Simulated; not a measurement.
# Electron–phonon coupling in Rb

Rb (space group Im3̄m, No. 229), with a = 5.677 Å. Computed with PBE: phonons by linear response on 4 × 4 × 4 wavevectors.

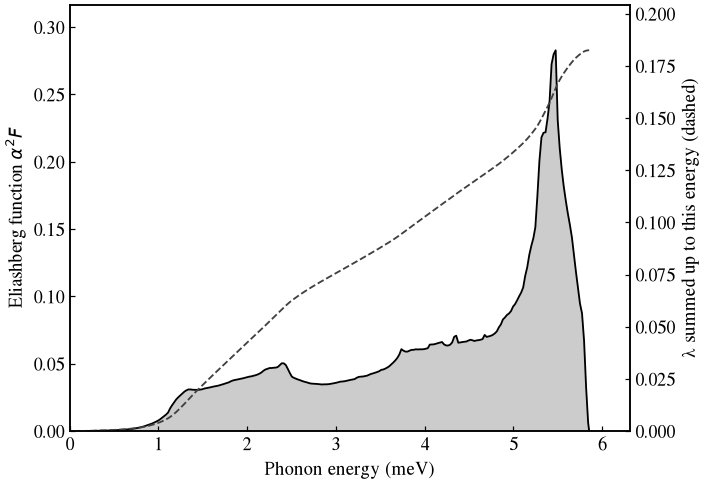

α²F counts the phonons at each energy, weighted by how strongly they scatter electrons at the Fermi level; λ is twice the integral of α²F(ω)/ω. The dashed line ends at λ = 0.18. Half of it comes from phonons under 3.6 meV, although α²F peaks at 5.5 meV: each phonon counts with one over its energy. The logarithmic mean of the phonon energies, weighted by the coupling, is 3.1 meV.

Measured cost: 2.9 min on 4 threads of AMD EPYC 7R43 (Zen 3), shared host (DFPT phonons and electron-phonon coupling, PBE, Rb, 1 atom, k-mesh 8×8×8, cutoff 544.2 eV, q-mesh 4×4×4).
